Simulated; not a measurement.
Molecular dynamics, with input and output: CuI (part 1 of 2)

The run: molecular dynamics of CuI (F-43m, 4 atoms in the cell). Method and program: DFT, LDA, PAW with the program's default frozen-core files, scalar-relativistic, no spin polarisation.

The structure derives from an entry of the Crystallography Open Database. It belongs to a series of runs on one base structure; here: 15 steps of 2.0 fs from 300 K. Figures and captions count atoms from 1; the log counts them from 0 in places.

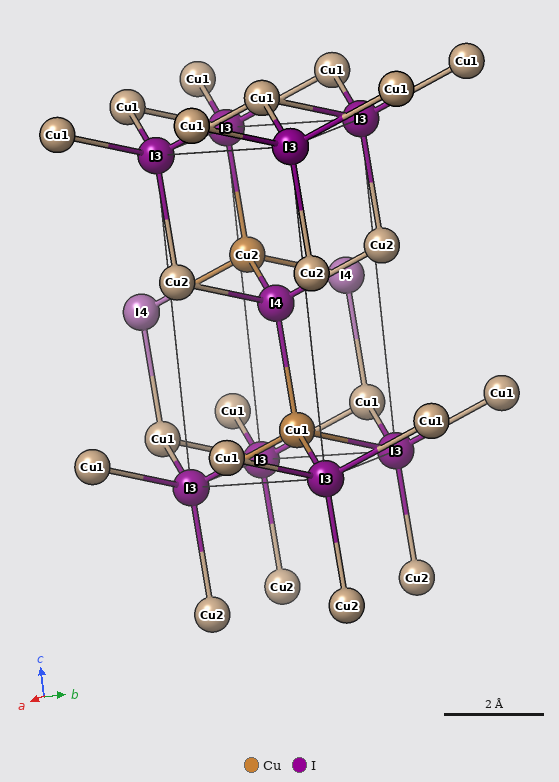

Figure 1. The input geometry (ball-and-stick view of the reduced cell, seen slightly off an axis; neighbours outside the cell are drawn fainter; atoms are numbered from 1 in the order of the input). An atom can appear more than once, as a periodic image.

The input
```yaml
crystal:
  lattice:
    - [0.0, 6.063, 6.063]
    - [3.0315, 0.0, 3.0315]
    - [3.0315, 3.0315, 0.0]
  atoms:
    - { symbol: Cu, position: [0.125, 0.25, 0.25] }
    - { symbol: Cu, position: [0.625, 0.25, 0.25] }
    - { symbol: I, position: [0.0, 0.0, 0.0] }
    - { symbol: I, position: [0.5, 0.0, 0.0] }
kpoints:
  mp_grid: { grid: [3, 5, 5] }
scf:
  occupations: { method: fermi_dirac, width: 0.08 }
hamiltonian:
  xc: lda
  pseudopotentials: { kind: paw }
output:
  forces: true
  stress: true
md:
  timestep: 2.0
  n_steps: 15
  ensemble: nvt_langevin
  temperature: 300
  initial_velocities: maxwell_boltzmann
  seed: 308001
```

Run on 2 threads of AMD EPYC (Zen 5), 32 GiB of memory available, shared host.

Command:
```bash
dft run input.yaml --threads 2 --pin off --max-ram 4096MiB --backend cpu --events-out ev --progress --plain --runs-dir out
```

The program's output
```
Warning: md: disabling space-group detection — thermal motion breaks the input geometry's symmetry, so no spatial operation reduces the k-mesh or symmetrises the density; time reversal is kept, so that k and −k are solved as one point where they differ and the mesh holds both, and exact exchange and, on two spinor components, a DFT+U term hold to it where the run has them: on two components no moment then forms, and a state that bears one, which a typed moment (crystal.atoms[].spin; refused beside efield: under a hybrid functional) reaches, can lie lower, under hf by electronvolts; crystal.symmetry.detect: false (a key that needs symmetry detection or time reversal refuses this as the deck is read) with time_reversal: false beside it drops time reversal too
Warning: output.stress: scf.convergence.dr2_threshold = 4e-9 eV (the default of an md: trajectory) is looser than the 4e-10 eV advised for a printed stress (1e-10 eV for each atom of the cell: 4). What an SCF threshold leaves in a stress goes as its square root, and in the free energy as the threshold itself, and one threshold admits the most on a small cell: of the crystals measured, under no hybrid functional and no lock of the moments, on runs that ended without the residual-converged pass, on stresses that held no estimate of that error, the worst erred by over 100 MPa in a component at 1e-7 eV an atom and by under 5 at 1e-10. Set scf.convergence.dr2_threshold to 4e-10 eV or tighter. The threshold is an SCF's pass mark: one that does not reach it within its budget of iterations ends unconverged, or closes short of it on a stop that the run arms, and scf.convergence.dr2_threshold's page says what that costs each kind of run
Engine: dft, x86_64-unknown-linux-gnu
Pseudopotentials: kind: paw
Pseudopotential: Cu, paw, valence charge 19, recommended cutoff 420 eV (normal), Cu.paw
Pseudopotential: I, paw, valence charge 17, recommended cutoff 420 eV (normal), I.paw
Functional definition: SPW92
  exchange = slater_x
  correlation = pw_c
Crystal: 4 atoms, lattice volume = 111.438 Å³
Basis set: ecut = 420 eV, 2135 PW (Γ)
Bands: 44, of which v1, the nominal top of the filled ones, is band 36 counted from 1 (35 counted from 0)
Symmetry: 1 space group operations
k-points: 38 of 75 (time reversal used)
Non-local potential: Cu, projectors of the file, l = 0: 3, l = 1: 2, l = 2: 3, l = 3: 1
Non-local potential: I, projectors of the file, l = 0: 2, l = 1: 2, l = 2: 2, l = 3: 2
PAW form: soft (Blöchl's): semilocal exchange-correlation on the pseudo side does not see the compensation charge
PAW frozen core: Cu, regenerated for the run's functional, and the local potential with it (the file was generated under x = pbe(κ = 0.804, μ = 0.2195149727645171), c = pbe(β = 0.06672455060314922))
PAW frozen core: I, regenerated for the run's functional, and the local potential with it (the file was generated under x = pbe(κ = 0.804, μ = 0.2195149727645171), c = pbe(β = 0.06672455060314922))
PAW one-centre angular grid: Cu, 590 points (default); XC on 64 Gauss nodes
PAW one-centre angular grid: I, 590 points (default); XC on 64 Gauss nodes
Initial density: superposition of atomic densities (neutral atoms: chi_scale 0, normalization atom), corrected by the library's trained network
Initial wavefunctions: pseudopotential atomic-orbital guess
Functional: x = slater, c = lda
SCF iter   1: F=—  HF=-27823.435405 eV  |F-HF|=—  |Δ(HF+E_count)|=         —  Δρ=1.01e-2  dr2=4.89e-2  ethr=1.77e-3  ⟨swp⟩=8.1  Hψ=7497  notcnv=0  defer=5
preconditioner: auto → Resta (q_TF=auto, 2.537 Å⁻¹)  ε∞=6.7  [insulator: Δε(μ)=0.850 eV  Ē_g=8.858 eV  σ=0.080 eV  W_gap=0.99  n_scr=28 (ndim 8)  ℏωp=21.1 eV  f_vac=0.179  D(μ)=0.01/eV (n_scr^D=0)  ε∞_Penn≈6.7]
SCF iter   2: F=—  HF=-27823.431942 eV  |F-HF|=—  |Δ(HF+E_count)|=   3.46e-3  Δρ=6.04e-3  dr2=2.89e-2  ethr=6.80e-5  ⟨swp⟩=2.0  Hψ=3560  notcnv=0  defer=88
SCF iter   3: F=—  HF=-27823.422890 eV  |F-HF|=—  |Δ(HF+E_count)|=   9.05e-3  Δρ=2.52e-3  dr2=3.32e-3  ethr=4.01e-5  ⟨swp⟩=2.0  Hψ=2306  notcnv=0  defer=88
SCF iter   4: F=—  HF=-27823.422367 eV  |F-HF|=—  |Δ(HF+E_count)|=   5.23e-4  Δρ=3.35e-4  dr2=1.08e-4  ethr=4.61e-6  ⟨swp⟩=2.0  Hψ=2175  notcnv=0  defer=88
SCF iter   5: F=—  HF=-27823.422383 eV  |F-HF|=—  |Δ(HF+E_count)|=   1.57e-5  Δρ=1.24e-4  dr2=2.32e-5  ethr=1.50e-7  ⟨swp⟩=2.2  Hψ=2144  notcnv=0  defer=88
SCF iter   6: F=—  HF=-27823.422384 eV  |F-HF|=—  |Δ(HF+E_count)|=   1.26e-6  Δρ=5.11e-5  dr2=2.74e-6  ethr=3.22e-8  ⟨swp⟩=1.3  Hψ=1596  notcnv=0  defer=88
SCF iter   7: F=—  HF=-27823.422401 eV  |F-HF|=—  |Δ(HF+E_count)|=   1.68e-5  Δρ=2.37e-5  dr2=4.96e-7  ethr=3.81e-9  ⟨swp⟩=2.9  Hψ=2904  notcnv=0  defer=88
SCF iter   8: F=—  HF=-27823.422401 eV  |F-HF|=—  |Δ(HF+E_count)|=  9.68e-10  Δρ=1.29e-5  dr2=1.21e-7  ethr=6.89e-10  ⟨swp⟩=2.0  Hψ=1983  notcnv=0  defer=88
SCF iter   9: F=—  HF=-27823.422401 eV  |F-HF|=—  |Δ(HF+E_count)|=   9.58e-9  Δρ=1.06e-5  dr2=7.58e-8  ethr=1.69e-10  ⟨swp⟩=2.0  Hψ=2952  notcnv=0  defer=88
SCF iter  10: F=—  HF=-27823.422401 eV  |F-HF|=—  |Δ(HF+E_count)|=   1.66e-8  Δρ=3.43e-6  dr2=8.38e-9  ethr=1.05e-10  ⟨swp⟩=2.0  Hψ=1964  notcnv=0  defer=88
SCF iter  11: F=-27823.422401 eV  HF=-27823.422401 eV  |F-HF|=5.09e-10  |Δ(HF+E_count)|=  5.78e-10  Δρ=7.96e-7  dr2=6.40e-10  ethr=5.56e-12  ⟨swp⟩=4.6  Hψ=5279  notcnv=0
SCF 1 converged in 11 iterations: F = -27823.422401 eV  dr2 = 6.40e-10
  greatest PAW one-centre occupation: 1.000 electrons in one spin orbital (limit 2), on the Cu atom at site 0 (counted from 0), in its partial waves of l = 0
md step     0: t =     0.00 fs  T =   225.0 K  F+E_penalty+E_count = -27823.42240106 eV  E_kin = 0.116334 eV  P_inst = -4.2709 GPa  (11 SCF iters)
Initial density: handed on by an earlier stage of this run
Initial wavefunctions: those handed on with the density
iter 1 solved again at ethr=3.17e-7 eV; its pass at ethr=3.10e-3 eV (dr2=2.28e-4 eV) is discarded
SCF iter   1: F=—  HF=-27823.422343 eV  |F-HF|=—  |Δ(HF+E_count)|=         —  Δρ=3.86e-4  dr2=2.02e-4  ethr=3.17e-7  ⟨swp⟩=2.2  Hψ=8682  notcnv=0
preconditioner: auto → Resta (q_TF=auto, 2.537 Å⁻¹)  ε∞=6.6  [insulator: Δε(μ)=0.933 eV  Ē_g=8.919 eV  σ=0.080 eV  W_gap=0.99  n_scr=28 (ndim 8)  ℏωp=21.1 eV  f_vac=0.174  D(μ)=0.00/eV (n_scr^D=0)  ε∞_Penn≈6.6]
SCF iter   2: F=—  HF=-27823.422292 eV  |F-HF|=—  |Δ(HF+E_count)|=   5.11e-5  Δρ=2.07e-4  dr2=5.82e-5  ethr=2.80e-7  ⟨swp⟩=1.2  Hψ=1810  notcnv=0
SCF iter   3: F=—  HF=-27823.422288 eV  |F-HF|=—  |Δ(HF+E_count)|=   4.47e-6  Δρ=2.42e-4  dr2=3.87e-5  ethr=8.08e-8  ⟨swp⟩=3.0  Hψ=3040  notcnv=0
SCF iter   4: F=—  HF=-27823.422280 eV  |F-HF|=—  |Δ(HF+E_count)|=   7.43e-6  Δρ=4.70e-5  dr2=1.87e-6  ethr=5.38e-8  ⟨swp⟩=2.0  Hψ=2176  notcnv=0
SCF iter   5: F=—  HF=-27823.422280 eV  |F-HF|=—  |Δ(HF+E_count)|=   2.16e-8  Δρ=8.73e-6  dr2=1.79e-7  ethr=2.60e-9  ⟨swp⟩=2.2  Hψ=2640  notcnv=0
SCF iter   6: F=—  HF=-27823.422280 eV  |F-HF|=—  |Δ(HF+E_count)|=   2.04e-8  Δρ=5.52e-6  dr2=2.68e-8  ethr=2.48e-10  ⟨swp⟩=2.0  Hψ=2286  notcnv=0
SCF iter   7: F=—  HF=-27823.422280 eV  |F-HF|=—  |Δ(HF+E_count)|=   7.42e-9  Δρ=7.84e-6  dr2=4.06e-8  ethr=3.72e-11  ⟨swp⟩=2.0  Hψ=3041  notcnv=0
SCF iter   8: F=-27823.422280 eV  HF=-27823.422280 eV  |F-HF|=1.66e-9  |Δ(HF+E_count)|=   1.06e-8  Δρ=1.62e-6  dr2=2.39e-9  ethr=5.56e-12  ⟨swp⟩=3.6  Hψ=6554  notcnv=0
SCF 2 converged in 8 iterations: F = -27823.422280 eV  dr2 = 2.39e-9
  greatest PAW one-centre occupation: 1.000 electrons in one spin orbital (limit 2), on the Cu atom at site 1 (counted from 0), in its partial waves of l = 0
md step     1: t =     2.00 fs  T =   232.5 K  F+E_penalty+E_count = -27823.42228045 eV  E_kin = 0.120209 eV  P_inst = -4.2660 GPa  (8 SCF iters)
[... from here on the SCF iterations and repeated set-up lines of each step are left out, up to the last step ...]
SCF 3 converged in 9 iterations: F = -27823.421866 eV  dr2 = 3.22e-10
md step     2: t =     4.00 fs  T =   227.4 K  F+E_penalty+E_count = -27823.42186571 eV  E_kin = 0.117550 eV  P_inst = -4.2652 GPa  (9 SCF iters)
SCF 4 converged in 8 iterations: F = -27823.421214 eV  dr2 = 2.50e-9
md step     3: t =     6.00 fs  T =   186.9 K  F+E_penalty+E_count = -27823.42121389 eV  E_kin = 0.096643 eV  P_inst = -4.2802 GPa  (8 SCF iters)
SCF 5 converged in 8 iterations: F = -27823.420393 eV  dr2 = 2.69e-9
md step     4: t =     8.00 fs  T =   211.8 K  F+E_penalty+E_count = -27823.42039289 eV  E_kin = 0.109511 eV  P_inst = -4.2617 GPa  (8 SCF iters)
SCF 6 converged in 4 iterations: F = -27823.419344 eV  dr2 = 1.21e-9
md step     5: t =    10.00 fs  T =   217.6 K  F+E_penalty+E_count = -27823.41934353 eV  E_kin = 0.112509 eV  P_inst = -4.2514 GPa  (4 SCF iters)
SCF 7 converged in 4 iterations: F = -27823.418185 eV  dr2 = 2.86e-9
md step     6: t =    12.00 fs  T =   187.0 K  F+E_penalty+E_count = -27823.41818508 eV  E_kin = 0.096707 eV  P_inst = -4.2585 GPa  (4 SCF iters)
SCF 8 converged in 7 iterations: F = -27823.416949 eV  dr2 = 4.96e-10
md step     7: t =    14.00 fs  T =   197.7 K  F+E_penalty+E_count = -27823.41694890 eV  E_kin = 0.102234 eV  P_inst = -4.2444 GPa  (7 SCF iters)
SCF 9 converged in 5 iterations: F = -27823.415478 eV  dr2 = 2.24e-9
md step     8: t =    16.00 fs  T =   177.3 K  F+E_penalty+E_count = -27823.41547771 eV  E_kin = 0.091668 eV  P_inst = -4.2439 GPa  (5 SCF iters)
SCF 10 converged in 6 iterations: F = -27823.413939 eV  dr2 = 4.47e-10
md step     9: t =    18.00 fs  T =   142.7 K  F+E_penalty+E_count = -27823.41393869 eV  E_kin = 0.073775 eV  P_inst = -4.2494 GPa  (6 SCF iters)
SCF 11 converged in 7 iterations: F = -27823.412419 eV  dr2 = 3.38e-9
md step    10: t =    20.00 fs  T =   173.8 K  F+E_penalty+E_count = -27823.41241901 eV  E_kin = 0.089836 eV  P_inst = -4.2225 GPa  (7 SCF iters)
SCF 12 converged in 6 iterations: F = -27823.410859 eV  dr2 = 3.91e-10
md step    11: t =    22.00 fs  T =   170.8 K  F+E_penalty+E_count = -27823.41085883 eV  E_kin = 0.088302 eV  P_inst = -4.2126 GPa  (6 SCF iters)
SCF 13 converged in 6 iterations: F = -27823.409146 eV  dr2 = 1.39e-9
md step    12: t =    24.00 fs  T =   198.1 K  F+E_penalty+E_count = -27823.40914570 eV  E_kin = 0.102436 eV  P_inst = -4.1871 GPa  (6 SCF iters)
SCF 14 converged in 5 iterations: F = -27823.407497 eV  dr2 = 1.81e-9
md step    13: t =    26.00 fs  T =   160.1 K  F+E_penalty+E_count = -27823.40749657 eV  E_kin = 0.082788 eV  P_inst = -4.1953 GPa  (5 SCF iters)
SCF 15 converged in 5 iterations: F = -27823.406039 eV  dr2 = 2.35e-9
md step    14: t =    28.00 fs  T =   133.5 K  F+E_penalty+E_count = -27823.40603939 eV  E_kin = 0.069044 eV  P_inst = -4.1990 GPa  (5 SCF iters)
iter 1 solved again at ethr=1.57e-7 eV; its pass at ethr=3.10e-3 eV (dr2=1.13e-4 eV) is discarded
SCF iter   1: F=—  HF=-27823.404395 eV  |F-HF|=—  |Δ(HF+E_count)|=         —  Δρ=3.02e-4  dr2=1.09e-4  ethr=1.57e-7  ⟨swp⟩=3.0  Hψ=8748  notcnv=0
preconditioner: auto → Resta (q_TF=auto, 2.537 Å⁻¹)  ε∞=6.6  [insulator: Δε(μ)=0.928 eV  Ē_g=8.924 eV  σ=0.080 eV  W_gap=0.99  n_scr=28 (ndim 8)  ℏωp=21.1 eV  f_vac=0.174  D(μ)=0.00/eV (n_scr^D=0)  ε∞_Penn≈6.6]
SCF iter   2: F=—  HF=-27823.404375 eV  |F-HF|=—  |Δ(HF+E_count)|=   2.00e-5  Δρ=1.66e-4  dr2=2.94e-5  ethr=1.51e-7  ⟨swp⟩=2.0  Hψ=2048  notcnv=0
SCF iter   3: F=—  HF=-27823.404367 eV  |F-HF|=—  |Δ(HF+E_count)|=   7.23e-6  Δρ=1.87e-4  dr2=2.61e-5  ethr=4.09e-8  ⟨swp⟩=2.0  Hψ=3040  notcnv=0
SCF iter   4: F=—  HF=-27823.404360 eV  |F-HF|=—  |Δ(HF+E_count)|=   7.34e-6  Δρ=3.16e-5  dr2=8.95e-7  ethr=3.62e-8  ⟨swp⟩=2.0  Hψ=2159  notcnv=0
SCF iter   5: F=—  HF=-27823.404362 eV  |F-HF|=—  |Δ(HF+E_count)|=   1.66e-6  Δρ=9.82e-6  dr2=1.13e-7  ethr=1.24e-9  ⟨swp⟩=2.0  Hψ=2736  notcnv=0
SCF iter   6: F=—  HF=-27823.404362 eV  |F-HF|=—  |Δ(HF+E_count)|=   1.75e-8  Δρ=1.46e-5  dr2=1.45e-7  ethr=1.57e-10  ⟨swp⟩=2.0  Hψ=3002  notcnv=0
SCF iter   7: F=—  HF=-27823.404362 eV  |F-HF|=—  |Δ(HF+E_count)|=   3.66e-8  Δρ=2.34e-6  dr2=6.52e-9  ethr=1.57e-10  ⟨swp⟩=2.0  Hψ=2583  notcnv=0
SCF iter   8: F=-27823.404362 eV  HF=-27823.404362 eV  |F-HF|=7.75e-10  |Δ(HF+E_count)|=  2.91e-11  Δρ=1.39e-6  dr2=1.95e-9  ethr=5.56e-12  ⟨swp⟩=4.2  Hψ=5501  notcnv=0
SCF 16 converged in 8 iterations: F = -27823.404362 eV  dr2 = 1.95e-9
md step    15: t =    30.00 fs  T =   151.9 K  F+E_penalty+E_count = -27823.40436180 eV  E_kin = 0.078554 eV  P_inst = -4.1792 GPa  (8 SCF iters)
```

The run behind this (4 atoms in its input) took 38 s of wall time on 2 threads of AMD EPYC 9R45 (Zen 5). The machine was shared, and the program was a development build.
